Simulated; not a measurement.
# Br interstitial in SrBr₂: how the atoms around it move

A Br interstitial in SrBr₂, a crystal with space group Pnma: charge state −1, in a supercell of 49 atoms. The atoms were relaxed with PBEsol.

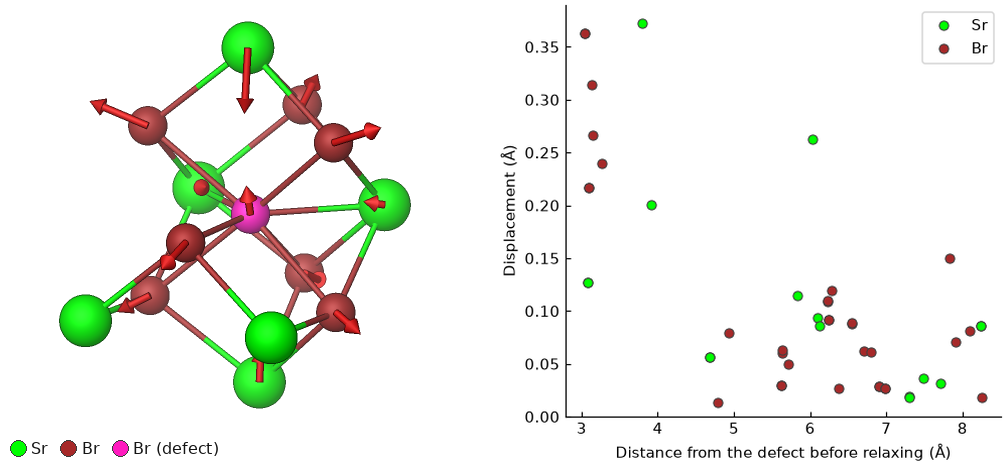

Left: the surroundings of the defect before relaxing, with arrows 4 times as long as the displacements. Right: how far each other atom moves.

The nearest neighbours of the Br atom are seven Br and two Sr. Some of them move toward it and others away: Br from 3.05–3.26 Å to 3.29–3.54 Å; Sr from 3.07 Å to 2.98 Å. One Sr from farther out comes as near as that, 3.26 Å away. Br itself leaves the site's centre by 0.18 Å. The largest displacement of another atom is 0.37 Å; beyond 4.7 Å, half the shortest distance between a defect and its periodic image, no atom moves by more than 0.27 Å.

Measured cost: 49 s on 4 threads of Arm Neoverse V1, shared host (relaxation of atoms, PBEsol, Sr16Br33, 49 atoms, charge -1, k-mesh 1×1×1, cutoff 420 eV).
